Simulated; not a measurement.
# Phonon dispersion of TiAl

TiAl (space group Pm3̄m, No. 221); a = 3.156 Å. The phonons were computed with PBEsol from force constants that density-functional perturbation theory gave on 4 × 4 × 4 wavevectors, at the computed lattice constants.

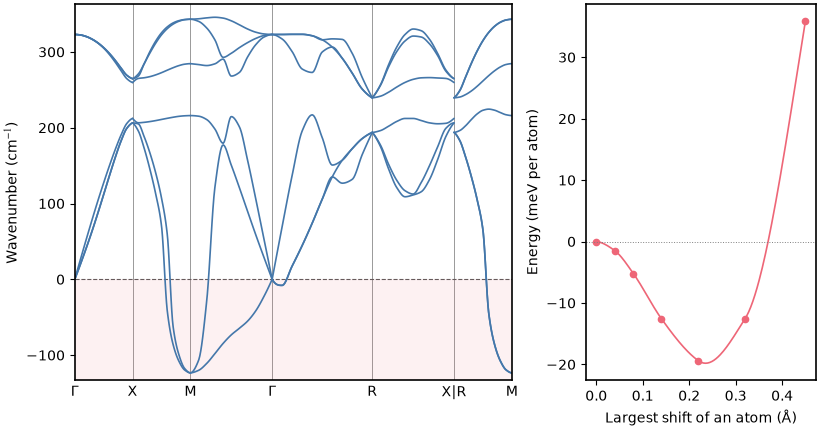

Imaginary frequencies are drawn below zero, as usual. Two branches dip below zero; the softest mode has 123i cm⁻¹, at M. A static lattice of this kind isn't a minimum of the energy with PBEsol: displacing the atoms along the softest mode lowers it. In it Ti has 64 % of the kinetic energy. The right-hand panel shows the energy as the atoms are moved along this pattern in the fixed cell: it falls to −19.4 meV per atom at a shift of about 0.22 Å and then rises again, one side of a double well. Interpolated over the whole Brillouin zone, roughly 7 % of the modes are imaginary. Vibrations at finite temperature, which this calculation leaves out, can still hold such a structure together.

Cost of the run (DFPT phonons, PBEsol, TiAl, 2 atoms, k-mesh 16×16×16, cutoff 420 eV, q-mesh 4×4×4): 5.4 min of wall time on 4 threads of Arm Neoverse V1, shared host.
